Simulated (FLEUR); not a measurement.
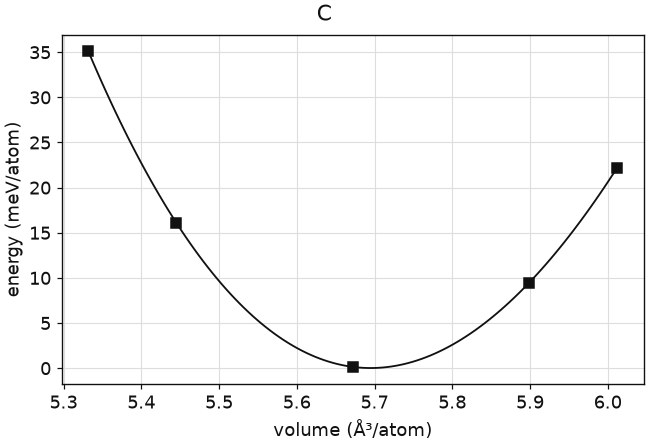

The picture above shows the energy against volume for C, space group P6_3/mmc (No. 194).

Cell as given: a = 2.522 Å, b = 2.522 Å, c = 4.119 Å, α = 90.00°, β = 90.00°, γ = 120.00°; 4 atoms.

How it was computed, with FLEUR MaX-R8.1 (later development tree): all-electron LAPW DFT, no spin polarisation; energies at scaled volumes of the given cell, shape and fractions fixed, counted from the fit's minimum, third-order Birch-Murnaghan fit. Level: Wigner.

- k mesh: 12×12×7
- occupations: Fermi–Dirac
- smearing width: 0.05 eV
- potentials: all electron
- program settings: basis FLAPW, kmax 5.34 1/bohr

Tabulate the plotted points.

```csv
volume (Å³/atom),energy (meV/atom)
5.3318,35.14
5.4452,16.10
5.6721,0.11
5.8990,9.46
6.0124,22.21
```

Keep in mind: shape and atomic fractions are frozen while scaling, which makes layered, chain and framework solids too stiff.
